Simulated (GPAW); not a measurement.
# RbBr: plasmons and their dispersion

What would EELS show for RbBr at finite q? The cell comes from an older database entry, whose edges can differ from later determinations, mostly by under a per cent.

Method: DFT, PBE, plane-wave PAW (GPAW data sets), scalar-relativistic, RPA, finite momentum transfer, in GPAW 26.7.0.

The database entry behind the starting cell differs from later determinations by our own check (about 0.5 % short), so it need not match the best structure at ambient conditions.

## Step 1: The structure

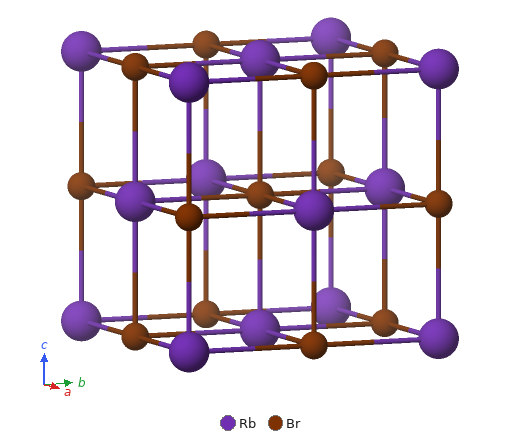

The cell as given, slightly off an axis (rubidium purple, bromine brown). This picture shows the conventional cell, with its axes. Some periodic images of atoms are drawn too.

## Step 2: Ground state

First the ground state: is it a metal or has it a gap?

This step: DFT, PBE, plane-wave PAW (GPAW data sets), scalar-relativistic, ground state (GPAW 26.7.0).

gs.py

```python
from ase import Atoms
from ase.dft.bandgap import bandgap
from gpaw import GPAW, PW, FermiDirac

atoms = Atoms(['Rb', 'Br'],
              cell=[[0.000000000000, 3.427000000000, 3.427000000000],
                    [3.427000000000, 0.000000000000, 3.427000000000],
                    [3.427000000000, 3.427000000000, 0.000000000000]],
              scaled_positions=[[0.000000000000, 0.000000000000, 0.000000000000],
                                [0.500000000000, 0.500000000000, 0.500000000000]],
              pbc=[True, True, True])
atoms.calc = GPAW(mode=PW(500), xc='PBE', kpts={'size': (6, 6, 6), 'gamma': True},
                  occupations=FermiDirac(0.05), maxiter=150, txt='gs.txt')
print('energy (eV)', atoms.get_potential_energy())
print('Fermi level (eV)', atoms.calc.get_fermi_level())
print('valence electrons', atoms.calc.get_number_of_electrons())
print('gap (eV)', bandgap(atoms.calc, output=None)[0])
print('direct gap (eV)', bandgap(atoms.calc, direct=True, output=None)[0])
atoms.calc.write('gs.gpw')
```

Run with:

```bash
OMP_NUM_THREADS=1 python gs.py
```

Numbers of over 12 decimals in the logs are rounded to 6 here.

The log of the run:

```text
__  _  _
 | _ |_)|_||  |
 |__||  | ||/\| - 26.7.0

Versions:
  Python: 3.12.14
  ASE:    3.29.0
  Numpy:  2.5.5
  Scipy:  1.18.1
  Libxc:  7.0.0

Input parameters:
  mode=PW(ecut=500.0),
  kpts=MonkhorstPack(size=(6, 6, 6), gamma=True),
  maxiter=150,
  occupations=Occupations(name='fermi-dirac', width=0.05, fixmagmom=False),
  xc=XC(name='PBE')

Diagonalizing LCAO Hamiltonian
Converting LCAO to pw mode

[...]
|          1 |       -12.251 |     2.000 |
|          2 |        -8.578 |     2.000 |
[...]
|          7 |        -0.082 |     2.000 |
|          8 |         4.285 |     0.000 |

Gap: 4.368 eV
Transition (v -> c):
  (s=0, k=0, n=7, [0.00, 0.00, 0.00]) -> (s=0, k=0, n=8, [0.00, 0.00, 0.00])
No difference between direct/indirect transitions

--- standard output ---
energy (eV) -6.049060
Fermi level (eV) 1.657149
valence electrons 16.0
gap (eV) 4.367743
direct gap (eV) 4.367743
[key lines of the parts left out:]
Converged in 8 steps
Free energy:      -6.049060
dipole moment: (-26.243255, -26.243255, -26.243255)  # |e|*Ang
```

Wall time 5.8 s (1 thread of Arm Neoverse V1, shared host); peak memory 0.15 GiB.

Read-outs, printed or worked out from the files:

```
energy                 : -6.049 eV
Fermi energy           : 1.657 eV
gap on the k-mesh      : 4.368 eV
direct gap on the mesh : 4.368 eV
electrons              : 16
```

There is a gap, 4.37 eV on this mesh (points off the mesh can give less).

## Step 3: Bands for the response

The response needs many more empty bands than the density does.

This step: DFT, PBE, plane-wave PAW (GPAW data sets), scalar-relativistic, bands at fixed density (GPAW 26.7.0).

nscf.py

```python
from ase.dft.bandgap import bandgap
from gpaw import GPAW, FermiDirac

calc = GPAW('gs.gpw').fixed_density(kpts={'size': (9, 9, 9), 'gamma': True}, nbands=72, convergence={'bands': 66},
                                    occupations=FermiDirac(0.001), txt='nscf.txt')
print('gap (eV)', bandgap(calc, output=None)[0])
print('direct gap (eV)', bandgap(calc, direct=True, output=None)[0])
print('top band over the Fermi level (eV)', min(calc.get_eigenvalues(kpt=k)[65] for k in range(len(calc.get_ibz_k_points()))) - calc.get_fermi_level())
calc.write('full.gpw', mode='all')
```

Run with:

```bash
OMP_NUM_THREADS=1 python nscf.py
```

The log of the run:

```text
Diagonalizing LCAO Hamiltonian
Converting LCAO to pw mode
convergence criteria:
- Maximum integral of absolute [eigenst]ate change: 4e-08 eV^2 / valence electron
maximum number of iterations: 150

SCF iterations
|iter     |      energy | eigst |  dens |
|iter:   1||             | +4.09 |       |
|iter:   2||             | +2.84 |       |
|iter:   3||             | +1.68 |       |
[...]
|iter:  18||             | -6.83 |       |
|iter:  19||             | -7.24 |       |
|iter:  20||             | -7.56c|       |
SCF steps: 20
  __  _  _
 | _ |_)|_||  |
 |__||  | ||/\| - 26.7.0

Versions:
  Python: 3.12.14
  ASE:    3.29.0
  Numpy:  2.5.5
  Scipy:  1.18.1
  Libxc:  7.0.0

Input parameters:
  mode=PW(ecut=500.0),
  convergence={'bands': 66},
  gpts=array([25, 25, 25]),
  kpts=MonkhorstPack(size=(9, 9, 9), gamma=True),
  maxiter=150,
  nbands=72,
  occupations=Occupations(name='fermi-dirac', width=0.001, fixmagmom=False),
  parallel={},
  xc=XC(name='PBE')

--- standard output ---
gap (eV) 4.367743
direct gap (eV) 4.367743
top band over the Fermi level (eV) 42.228272
```

Wall time 2.8 min (1 thread); peak memory 0.24 GiB.

## Step 4: Loss at finite momentum

At finite momentum transfer the loss function −Im 1/ε shows plasmons and single-particle transitions.

This step: DFT, PBE, plane-wave PAW (GPAW data sets), scalar-relativistic, RPA, finite momentum transfer (GPAW 26.7.0).

eels.py

```python
import numpy as np
from gpaw.response.df import DielectricFunction

df = DielectricFunction('full.gpw', frequencies={'type': 'nonlinear', 'domega0': 0.03, 'omega2': 8},
                        ecut=50,
                        eta=0.15,
                        nbands=66,
                        txt='df.txt')
for i, q_c in enumerate([[0.1111111111, 0.0000000000, 0.0000000000], [0.2222222222, 0.0000000000, 0.0000000000], [0.3333333333, 0.0000000000, 0.0000000000], [0.4444444444, 0.0000000000, 0.0000000000]]):
    df.get_eels_spectrum(xc='RPA', q_c=np.array(q_c), filename=f'eels_{i}.csv')
```

Run with:

```bash
OMP_NUM_THREADS=1 python eels.py
```

The log of the run:

```text
Using integrator: PointIntegrator
NonLinearFrequencyDescriptor(from 0.000 to 73.623 eV, 511 points)
Nonperiodic BCs:  [False False False]
Using integrator: PointIntegrator
NonLinearFrequencyDescriptor(from 0.000 to 73.623 eV, 511 points)
Nonperiodic BCs:  [False False False]

Calculating chi0 body with:
    Ground state adapter containing:
    Number of spins: 1
    Number of kpoints: 729
    Number of irreducible kpoints: 35
    Number of completely occupied states: 8
    Number of partially occupied states: 8

    Linear response parametrization:
    q_c: [0.1111111111, 0.0, 0.0]
    Number of frequency points: 511
    Planewave cutoff: 50.0
    Number of bands: 66
    Number of planewaves: 62
    Broadening (eta): 0.15

Integrating chi0 body.

Symmetries of q_c:
    Direct symmetries (Uq -> q): 6
    Indirect symmetries (TUq -> q): 0
In total 6 allowed symmetries.

165 groups of equivalent kpoints. 77.366255% reduction.

Integral kind: spectral function
```

Wall time 92 s (1 thread); peak memory 0.33 GiB.

Read-outs, printed or worked out from the files:

```
centre of weight of the strongest loss peak in the window : 22.81 eV
```

The loss function −Im 1/ε(q,E) has structure finer than the step of the table below, so its rows give means over 2 eV, whole bins alone (the curve runs from 0 to 36 eV). Peaks (eV: height): q = 0.18 Å⁻¹ 11.3: 0.778, 18.7: 0.741, 21.9: 1.08, 24.3: 0.929; q = 0.35 Å⁻¹ 11.3: 0.734, 18.6: 0.741, 21.9: 1.03, 24.8: 0.924; q = 0.53 Å⁻¹ 18.6: 0.730, 20.3: 0.703, 21.9: 0.956, 24.7: 0.894; q = 0.71 Å⁻¹ 16.5: 0.671, 18.6: 0.716, 21.9: 0.888, 24.7: 0.832.

The momentum lies along (-0.58, 0.58, 0.58). Table of loss function −Im 1/ε(q,E) by energy loss; means over each step:

```csv
energy loss (eV),q = 0.18 Å⁻¹,q = 0.35 Å⁻¹,q = 0.53 Å⁻¹,q = 0.71 Å⁻¹
2,0.00218,0.00200,0.00177,0.00154
4,0.0154,0.0106,0.00664,0.00478
6,0.0947,0.0843,0.0679,0.0506
8,0.245,0.233,0.212,0.186
10,0.395,0.374,0.338,0.292
12,0.682,0.640,0.578,0.500
14,0.292,0.301,0.307,0.302
16,0.489,0.505,0.524,0.535
18,0.620,0.623,0.618,0.611
20,0.632,0.629,0.616,0.598
22,0.805,0.787,0.760,0.735
24,0.797,0.783,0.754,0.712
26,0.675,0.654,0.633,0.611
28,0.540,0.538,0.536,0.528
30,0.550,0.552,0.554,0.548
32,0.457,0.460,0.465,0.460
34,0.333,0.337,0.347,0.351
```

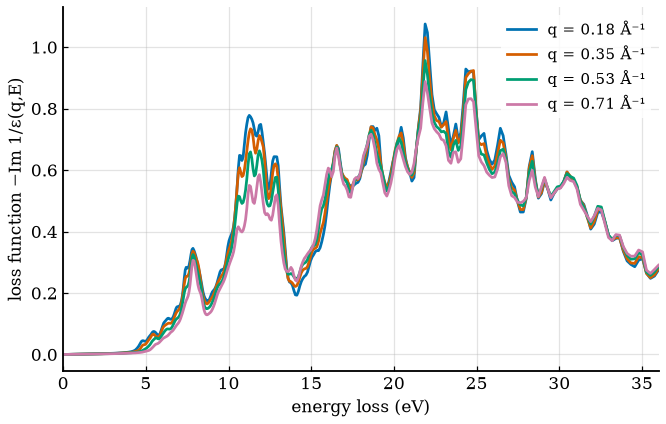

Loss function −Im 1/ε(q,E), plotted against energy loss.

## Step 5: Summary of results

```json
{
 "centre of weight of the strongest loss peak in the window (loss at finite momentum, q = 0.18 per Å)": "22.8 eV"
}
```

At q = 0.18 Å⁻¹ the loss function has distinct maxima near 11.3 eV, 18.7 eV, 21.9 eV and 24.4 eV. Loss at finite momentum: the centre of weight of the main loss peak, taken over the points above half height, moves from 22.8 eV at q = 0.18 Å⁻¹ to 22.9 eV at 0.53 Å⁻¹. Heights and fine structure depend on the k-mesh and the broadening typed. The window ends at 36 eV, and stronger loss can lie above it. Excitons are missing, and the PBE gap sets the onset of loss too low as a rule.

[Machine, clock and banner lines and Python warnings are left out of the logs.]

[Logs are printed without paths, hosts, clocks, repeated set-up lines and the standing remarks that a program may print on its own settings, such as how far it seeks lower states.]

[Hosts, paths, dates, database ids (printed as entryN), source tags and the programs' standing remarks are cut or masked in the printed files.]
